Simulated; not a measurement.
# Structure of Mo₅Si₃

Mo₅Si₃ (space group I4/mcm, No. 140); a = 9.605 Å and c = 4.872 Å. This is the relaxed structure, by PBEsol.

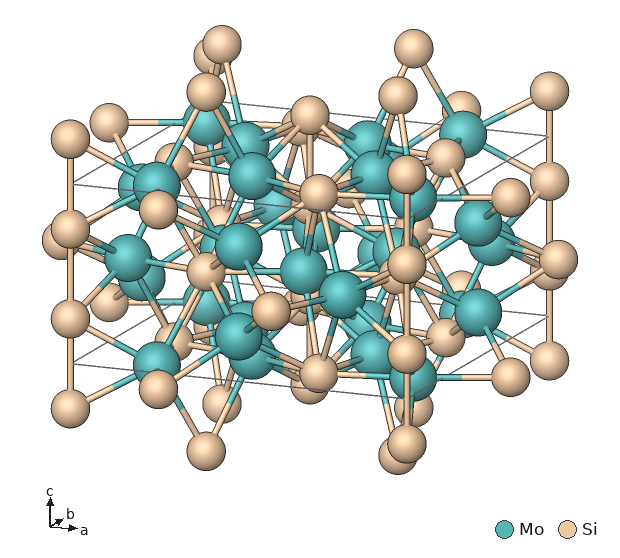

The frame is the conventional cell. Atoms beyond the cell are drawn where they complete the neighbours of those inside.

Of the 20 Mo atoms in the cell, 16 have six Si neighbours, four at 2.52–2.58 Å and two at 2.79 Å. The other 4 have four Si neighbours, 2.58 Å away. The bonds link all atoms into one three-dimensional net.

With 4 formula units in a cell of 449.4 Å³ the density is 8.34 g/cm³.

The run (cell relaxation, PBEsol, Si3Mo5, 16 atoms, k-mesh 9×9×9, cutoff 420 eV) took 99 s on 4 threads of Arm Neoverse V2, shared host.
